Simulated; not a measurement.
**BN: energy and stress against strain**

Aim: for BN, strain the cell along the Voigt pattern (1, -1, 0, 0, 0, 0).

Method: DFT PBE, scalar-relativistic, plane waves, PAW.

**Experimental background.**

Q: Is the gap direct or indirect, and at what energy does it appear?

A: In bulk crystals it is indirect. Photoluminescence at 8 K from crystals grown at high pressure and temperature shows phonon-assisted lines at 5.76, 5.79, 5.86 and 5.89 eV, which the authors take as proof of an indirect gap [3]. Reflectance of a bulk crystal at 10 K has a maximum at 6.1 eV, assigned to direct excitons [6]. A film laid down on sapphire by pulsed laser deposition absorbs most strongly near 214 nm at room temperature, and a Tauc plot was read as a direct gap of about 5.95 eV [8]. That reading is doubtful as a band gap, since the Tauc construction assumes band-to-band absorption without excitonic effects and the edge here is strongly excitonic. An exciton lies below the quasiparticle gap of its own kind, direct or indirect, by its binding energy, some tenths of an eV, and the phonon-assisted lines lie lower still by the energy of the emitted phonon.

Q: How wide are the valence bands?

A: Angle-resolved photoemission at 25 K, on a bulk-like flake exfoliated onto Nb-doped TiO₂, gives 6.8 eV for the π band and 19.4 eV for the π and σ bands together [5].

Q: What are the zone-centre phonon frequencies?

A: The high-frequency in-plane E₂g Raman mode lies at 1366.6 ± 0.2 cm⁻¹ as a mean over six bulk crystals [1], and at 1365.46 ± 0.04 cm⁻¹ in a floating-zone crystal of natural isotopic composition at 295 K [2]. The difference of 1.1 cm⁻¹ exceeds both stated errors and may come from spectrometer calibration. The interlayer shear mode of the same floating-zone crystal is at 51.78 ± 0.09 cm⁻¹ [2]. The infrared-active in-plane E₁u TO mode, fitted to room-temperature reflectance of three epitaxial films on sapphire between 8 and 60 nm thick, falls between 1367.15 and 1368.66 cm⁻¹ [7]; strain may contribute to this spread.

Q: How strongly do the layers bind?

A: Force microscopy on small mesas in ambient air at room temperature gives a cohesion energy of 0.326 ± 0.026 J/m² when the layers are pulled apart and 0.372 ± 0.015 J/m² when they are sheared [4]. The authors suggest that a little friction raises the shear result [4]. The first value is therefore the better one to set beside a calculated interlayer binding energy.

Q: What does pressure do?

A: Earlier work quoted in [3] found that the absorption edge moves down by 36 ± 1 meV/GPa up to 2.3 GPa. Other earlier measurements, also quoted there, show the high- and low-frequency E₂g modes rising by about 4 and 5 cm⁻¹/GPa between 0 and 11 GPa, and place the change to wurtzite BN near 13 GPa [3]. That pressure probably marks a kinetic onset on compression, so it is not a test of the enthalpy crossing between the two phases.

Sources

[1] "Raman Signature and Phonon Dispersion of Atomically Thin Boron Nitride" (2020, arXiv:2008.01656)
[2] "Growth of hexagonal BN crystals by traveling-solvent floating zone" (2024, arXiv:2412.17195)
[3] "Spontaneous emission of color centers at 4eV in hexagonal boron nitride under hydrostatic pressure" (2019, arXiv:1905.07985)
[4] "Direct measurements of interfacial adhesion in 2D materials and van der Waals heterostructures in ambient air" (2020, doi:10.1038/s41467-020-19411-7)
[5] "Electronic Structure of Exfoliated and Epitaxial Hexagonal Boron Nitride" (2018, arXiv:1807.11252)
[6] "Direct band-gap crossover in epitaxial monolayer boron nitride" (2019, doi:10.1038/s41467-019-10610-5)
[7] "Temperature induced giant shift of phonon energy in epitaxial boron nitride layers" (2022, arXiv:2204.12905)
[8] "Unidirectional domain growth of hexagonal boron nitride thin films" (2022, arXiv:2208.09469)

The runs below aren't set against these values.

## Step 1: Starting point

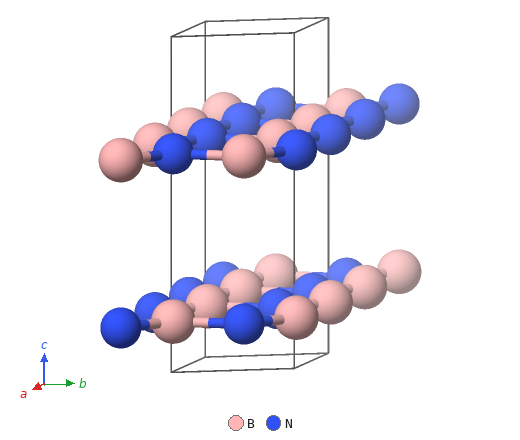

The starting structure, seen slightly off an axis (boron pink, nitrogen blue). 4×2×1 cells are drawn.

Coordinates:

```
B N
1.0
     2.50399    0.00000    0.00000
    -1.25200    2.16852    0.00000
     0.00000    0.00000    6.66120
B N
2 2
Direct
  0.33333 0.66667 0.25000
  0.66667 0.33333 0.75000
  0.33333 0.66667 0.75000
  0.66667 0.33333 0.25000
```

The cell is taken as given, not relaxed at this level.

## Step 2: The reference cell

Reference values: F = -1084.8094 eV; pressure 3.32 GPa; largest force 0.000 eV/Å; gap on the mesh 4.29 eV. It was computed beforehand with the settings of the runs below.

## Step 3: Setting up energy and stress against strain

The cell is strained by ε times the Voigt pattern (1, -1, 0, 0, 0, 0) (xx, yy, zz, yz, xz, xy; engineering shear), with fractional coordinates fixed (clamped ions). The stress on the pattern is the sum of the stress components weighted by it, tension positive.

## Step 4: ε = -0.0400

Contents of input.yaml:

```yaml
crystal:
  lattice:
    - [2.4038320361, 0.0, 0.0]
    - [-1.2019160181, 2.2552612439, 0.0]
    - [0.0, 0.0, 6.6612]
  atoms:
    - { symbol: B, position: [0.3333333333, 0.6666666667, 0.25] }
    - { symbol: B, position: [0.6666666667, 0.3333333333, 0.75] }
    - { symbol: "N", position: [0.3333333333, 0.6666666667, 0.75] }
    - { symbol: "N", position: [0.6666666667, 0.3333333333, 0.25] }
basis:
  ecutwfc: 420
kpoints:
  mp_grid: { grid: [12, 12, 4] }
hamiltonian:
  xc: pbe
scf:
  occupations: { method: gaussian, width: 0.05 }
output:
  forces: true
  stress: true
  eigenvalues: true
```

Run with:

```console
dft run input.yaml --threads 1 --pin off --max-ram 2560MiB --backend cpu --events-out ev --progress --plain --runs-dir out
```

Log, cut to the lines that bear on the results:

```text
Warning: RAYON_NUM_THREADS=1 ignored (pool sized by the plan → 1); use --threads N
[...]
Pseudopotentials: kind: paw
Pseudopotential: B, paw, valence charge 3, recommended cutoff 420 eV (normal), B.paw
Pseudopotential: N, paw, valence charge 5, recommended cutoff 420 eV (normal), N.paw
Functional definition: PBE
[...]
Crystal: 4 atoms, lattice volume = 36.112 Å³
Basis set: ecut = 420 eV, 693 PW (Γ), exchange–correlation on 36×36×90 points (8 copies of the dense FFT grid, shifted against one another)
Bands: 12, of which v1, the nominal top of the filled ones, is band 8 counted from 1 (7 counted from 0)
Symmetry: 8 space group operations
Space group: Cmcm (ITA 63), of the structure as read, at distance tolerance 3.3e-5 Å
k-points: 129 of 576
[...]
SCF iter   1: F=—  HF=-1084.536356 eV  |F-HF|=—  |Δ(HF+E_count)|=         —  Δρ=1.76e-3  dr2=3.73e-4  ethr=1.77e-3  ⟨swp⟩=6.7  Hψ=9570  notcnv=0
[...]
SCF iter   6: F=-1084.537870 eV  HF=-1084.537870 eV  |F-HF|=6.95e-10  |Δ(HF+E_count)|=   1.05e-8  Δρ=9.34e-7  dr2=1.13e-10  ethr=8.59e-11  ⟨swp⟩=2.3  Hψ=5635  notcnv=0
[...]
SCF converged after 6 iterations
Free energy (F): -1084.537870 eV
[...]
E sigma→0 (E₀):  -1084.537870 eV
Fermi energy:    6.753786 eV
[...]
--- Forces (eV/Å), atoms counted from 1 ---
  atom   1  B     -0.00000000     0.82979886    -0.00000000
  atom   2  B      0.00000000    -0.82979886     0.00000000
  atom   3  N     -0.00000000     0.84251023    -0.00000000
  atom   4  N      0.00000000    -0.84251023     0.00000000
[...]
--- Stress (GPa, compression-positive) ---
       36.282290       0.000000       0.000000
        0.000000     -23.506739       0.000000
        0.000000       0.000000       2.840009
  P = ⅓ Tr σ = 5.2052 GPa (52.052 kbar)
--- Band table (eV; the first three rows and the last of 129) ---
  k-point 0: bands = ["-13.0890", "-12.8027", "-1.4869", "0.6027", "3.1489", "3.1939", "3.6912", "3.7235", "9.9127", "14.4700", "14.9936", "15.1725"]
[...]
```

Run time: 3.4 s. Hardware: 1 thread of Arm Neoverse V1, shared host; peak memory 0.32 GiB.

## Step 5: At ε = 0.0300

input.yaml: that of step 4 with these lines changed.

```diff
@@ -2,4 +2,4 @@
   lattice:
-    - [2.4038320361, 0.0, 0.0]
-    - [-1.2019160181, 2.2552612439, 0.0]
+    - [2.5791114554, 0.0, 0.0]
+    - [-1.2895557277, 2.103464814, 0.0]
     - [0.0, 0.0, 6.6612]
```

Run with:

```console
dft run input.yaml --threads 1 --pin off --max-ram 2560MiB --backend cpu --events-out ev --progress --plain --runs-dir out
```

Log, cut to the lines that bear on the results:

```text
[...]
SCF converged after 6 iterations
Free energy (F): -1084.656242 eV
[...]
E sigma→0 (E₀):  -1084.656242 eV
Fermi energy:    6.847733 eV
[...]
--- Forces (eV/Å), atoms counted from 1 ---
  atom   1  B     -0.00000000    -0.87740058     0.00000000
  atom   2  B      0.00000000     0.87740058    -0.00000000
  atom   3  N     -0.00000000    -0.88816663     0.00000000
  atom   4  N      0.00000000     0.88816663    -0.00000000
[...]
--- Stress (GPa, compression-positive) ---
      -17.288767      -0.000000       0.000000
       -0.000000      27.783233       0.000000
        0.000000       0.000000       2.845150
  P = ⅓ Tr σ = 4.4465 GPa (44.465 kbar)
--- Band table (eV; the first three rows and the last of 129) ---
  k-point 0: bands = ["-13.0844", "-12.7975", "-1.4870", "0.6036", "3.3064", "3.3444", "3.4956", "3.5321", "9.9420", "14.9951", "15.6839", "15.7572"]
[...]
```

Wall time 3.5 s (1 thread of Arm Neoverse V1, shared host); peak memory 0.32 GiB.

## Step 6: At ε = -0.0200

input.yaml: that of step 5 with these lines changed.

```diff
@@ -2,4 +2,4 @@
   lattice:
-    - [2.5791114554, 0.0, 0.0]
-    - [-1.2895557277, 2.103464814, 0.0]
+    - [2.4539118702, 0.0, 0.0]
+    - [-1.2269559351, 2.2118908353, 0.0]
     - [0.0, 0.0, 6.6612]
```

Run with:

```console
dft run input.yaml --threads 1 --pin off --max-ram 2560MiB --backend cpu --events-out ev --progress --plain --runs-dir out
```

Log, cut to the lines that bear on the results:

```text
Warning: RAYON_NUM_THREADS=1 ignored (pool sized by the plan → 1); use --threads N
[...]
Pseudopotentials: kind: paw
Pseudopotential: B, paw, valence charge 3, recommended cutoff 420 eV (normal), B.paw
Pseudopotential: N, paw, valence charge 5, recommended cutoff 420 eV (normal), N.paw
Functional definition: PBE
[...]
Crystal: 4 atoms, lattice volume = 36.156 Å³
Basis set: ecut = 420 eV, 697 PW (Γ), exchange–correlation on 36×36×90 points (8 copies of the dense FFT grid, shifted against one another)
Bands: 12, of which v1, the nominal top of the filled ones, is band 8 counted from 1 (7 counted from 0)
Symmetry: 8 space group operations
Space group: Cmcm (ITA 63), of the structure as read, at distance tolerance 3.3e-5 Å
k-points: 129 of 576
[...]
SCF iter   1: F=—  HF=-1084.740233 eV  |F-HF|=—  |Δ(HF+E_count)|=         —  Δρ=1.56e-3  dr2=2.51e-4  ethr=1.77e-3  ⟨swp⟩=6.7  Hψ=9541  notcnv=0
[...]
SCF iter   6: F=-1084.741664 eV  HF=-1084.741664 eV  |F-HF|=2.58e-10  |Δ(HF+E_count)|=   1.02e-8  Δρ=5.88e-7  dr2=6.23e-11  ethr=2.78e-11  ⟨swp⟩=1.3  Hψ=4974  notcnv=0
[...]
SCF converged after 6 iterations
Free energy (F): -1084.741664 eV
[...]
E sigma→0 (E₀):  -1084.741664 eV
Fermi energy:    6.799292 eV
[...]
--- Forces (eV/Å), atoms counted from 1 ---
  atom   1  B      0.00000000     0.45539313     0.00000000
  atom   2  B      0.00000000    -0.45539313     0.00000000
  atom   3  N      0.00000000     0.46197491     0.00000000
  atom   4  N      0.00000000    -0.46197491     0.00000000
[...]
--- Stress (GPa, compression-positive) ---
       19.212418       0.000000       0.000000
        0.000000     -10.652590       0.000000
        0.000000       0.000000       2.842401
  P = ⅓ Tr σ = 3.8007 GPa (38.007 kbar)
--- Band table (eV; the first three rows and the last of 129) ---
  k-point 0: bands = ["-13.0823", "-12.7951", "-1.4869", "0.6047", "3.2768", "3.3162", "3.5069", "3.5407", "9.9465", "14.9925", "15.4326", "15.8523"]
[...]
```

Run time: 3.2 s. Hardware: 1 thread of Arm Neoverse V1, shared host; peak memory 0.32 GiB.

## Step 7: At ε = 0.0100

input.yaml: that of step 6 with these lines changed.

```diff
@@ -2,4 +2,4 @@
   lattice:
-    - [2.4539118702, 0.0, 0.0]
-    - [-1.2269559351, 2.2118908353, 0.0]
+    - [2.5290316213, 0.0, 0.0]
+    - [-1.2645158107, 2.1468352225, 0.0]
     - [0.0, 0.0, 6.6612]
@@ -22 +22,5 @@
   eigenvalues: true
+  write_density: true
+  write_potential: true
+  elf: true
+  volumetric_format: npy
```

Run with:

```console
dft run input.yaml --threads 1 --pin off --max-ram 2560MiB --backend cpu --events-out ev --progress --plain --runs-dir out
```

Log, cut to the lines that bear on the results:

```text
[...]
SCF converged after 6 iterations
Free energy (F): -1084.792409 eV
[...]
E sigma→0 (E₀):  -1084.792409 eV
Fermi energy:    6.848000 eV
[...]
--- Forces (eV/Å), atoms counted from 1 ---
  atom   1  B      0.00000000    -0.26385270     0.00000000
  atom   2  B     -0.00000000     0.26385270    -0.00000000
  atom   3  N      0.00000000    -0.26732366     0.00000000
  atom   4  N     -0.00000000     0.26732366    -0.00000000
[...]
--- Stress (GPa, compression-positive) ---
       -3.736609      -0.000000       0.000000
       -0.000000      11.229681       0.000000
        0.000000       0.000000       2.840072
  P = ⅓ Tr σ = 3.4444 GPa (34.444 kbar)
--- Band table (eV; the first three rows and the last of 129) ---
  k-point 0: bands = ["-13.0806", "-12.7934", "-1.4869", "0.6053", "3.3437", "3.3792", "3.4273", "3.4620", "9.9539", "14.9921", "16.0772", "16.1981"]
[...]
```

Run time: 4.8 s. Hardware: 1 thread of Arm Neoverse V1, shared host; peak memory 0.32 GiB.

Axes a, b and c in the maps are those of this run's conventional cell (a, b, c = 2.529, 4.294, 6.661 Å).

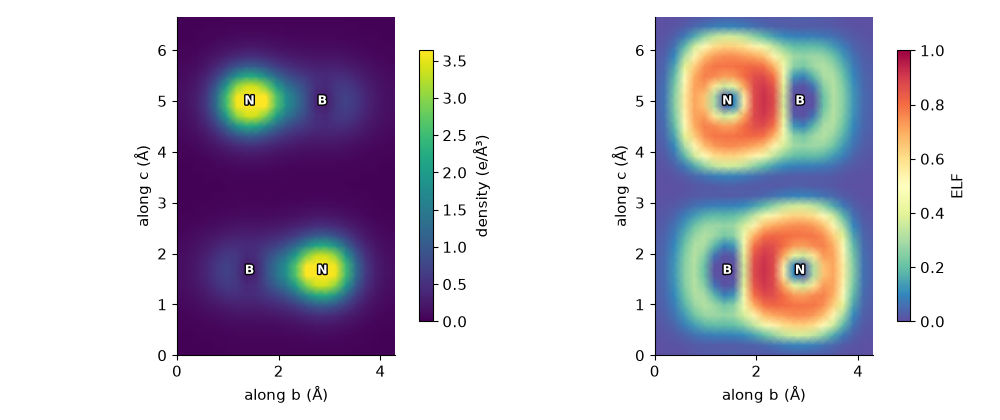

Density (left) and ELF (right) in a lattice plane of the grid's cell (edges 4.29 and 6.66 Å, at 0.000 of the third edge), which holds B and N. Only atoms in the plane are labelled. Both are smooth fields of the valence electrons: close to the nuclei they are not physical.

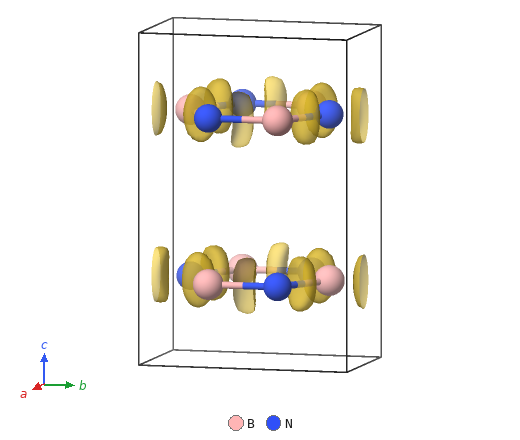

Surface of ELF = 0.85, drawn in one cell.

The highest ELF values outside the cores: 0.92 on the B–N line, 0.6 Å from B.

[end of part 1 of 2]
